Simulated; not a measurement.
# Formation energy of V_O(2) in HfO₂

An O vacancy (V_O(2)) in HfO₂ (P2₁/c), in a supercell of 96 atoms. The energies are r²SCAN results of an electronic-structure code. The number in brackets tells inequivalent sites apart, in the order of the run's input. Formation energies are given under Hf-rich conditions. The solid line is the lowest formation energy, dotted lines continue each charge state, and the slope is the charge.

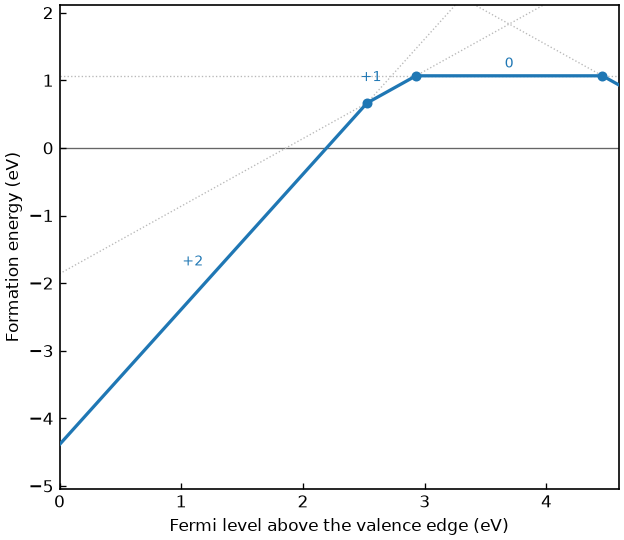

**Which charge state is the lowest with the Fermi level 0.9 eV above the valence edge, and what does the defect cost there?** +2, at −2.59 eV.

**Where is the level ε(+2/+1)?** 2.53 eV above the valence edge, which is 2.07 eV below the conduction edge.

**Does it act as a donor or an acceptor when the Fermi level is in the middle of the gap?** As a donor: it is positively charged.

Levels within about 0.2 eV of a band edge can't be told from shallow ones in a cell of 96 atoms. Where a line runs below zero the crystal would take up the defect until the Fermi level has moved. Charge states from +2 to −1 were run. The corrections for finite cell size reach 0.21 eV. The gap is 4.60 eV in r²SCAN, as a rule still less than the measured one. Each limit is set by that element alone; where another compound of these elements is stable, the true range is narrower.

Values given without a source come from calculations.

Wall times in the study that this comes from, which may hold more runs than are used here, on shared hosts:

| run | level | formula | atoms | charge | k-mesh | cutoff | hardware | runs | wall time |
| --- | --- | --- | --- | --- | --- | --- | --- | --- | --- |
| cell relaxation | r2SCAN | HfO2 | 12 | 0 | 6×6×6 | 500 eV | 1 × NVIDIA GB200 (shared by up to 2 runs) with 32 threads of Arm Neoverse V2 | 1 | 7.9 s |
| SCF | r2SCAN | HfO2 | 12 | 0 | 6×6×6 | 500 eV | 1 × NVIDIA GB200 (shared by up to 2 runs) with 32 threads of Arm Neoverse V2 | 1 | 2.2 s |
| SCF | r2SCAN | HfO2 | 96 | 0 | 1×1×1 | 500 eV | 1 × NVIDIA GB200 (shared by up to 2 runs) with 32 threads of Arm Neoverse V2 | 1 | 2.2 s |
| relaxation of atoms | r2SCAN | HfO2 | 96 | 0 | 1×1×1 | 500 eV | 1 × NVIDIA GB200 (shared by up to 2 runs) with 32 threads of Arm Neoverse V2 | 2 | 3.8 to 6.2 s each |
| relaxation of atoms | r2SCAN, spin-polarised | Hf32O63 | 95 | -1 to +1 | 1×1×1 | 500 eV | 1 × NVIDIA GB200 (shared by up to 2 runs) with 32 threads of Arm Neoverse V2 | 2 | 14 to 22 s each |
| relaxation of atoms | r2SCAN | Hf32O63 | 95 | 0 to +2 | 1×1×1 | 500 eV | 1 × NVIDIA GB200 (shared by up to 2 runs) with 32 threads of Arm Neoverse V2 | 2 | 9.7 to 11 s each |
| relaxation of atoms | r2SCAN | HfO2 | 24 | 0 | 1×2×2 | 500 eV | 1 × NVIDIA GB200 (shared by up to 2 runs) with 32 threads of Arm Neoverse V2 | 1 | 2.1 s |
| SCF and bands | r2SCAN | HfO2 | 12 | 0 | 6×6×6 | 500 eV | 1 × NVIDIA GB200 (shared by up to 2 runs) with 32 threads of Arm Neoverse V2 | 2 | 6.1 to 7.3 s each |
| SCF and fields at the nuclei, from a saved state | r2SCAN, spin-polarised | Hf32O63 | 95 | -1 to +1 | 2×2×2 | 500 eV | 1 × NVIDIA GB200 (shared by up to 2 runs) with 32 threads of Arm Neoverse V2 | 2 | 16 to 17 s each |
| SCF, from a saved state | r2SCAN | Hf32O63 | 95 | 0 to +2 | 2×2×2 | 500 eV | 1 × NVIDIA GB200 (shared by up to 2 runs) with 32 threads of Arm Neoverse V2 | 5 | 4.9 to 6.8 s each |
| SCF | r2SCAN | HfO2 | 24 | 0 | 2×4×4 | 500 eV | 1 × NVIDIA GB200 (shared by up to 2 runs) with 32 threads of Arm Neoverse V2 | 1 | 2.1 s |
| place-levels (post-processing) | r2SCAN | Hf32O63 | 95 | 0 | – | – | 32 threads of Arm Neoverse V2 | 1 | 0.5 s |

Each time is that of one step. Some steps read the files of earlier runs, which need not all be listed here.
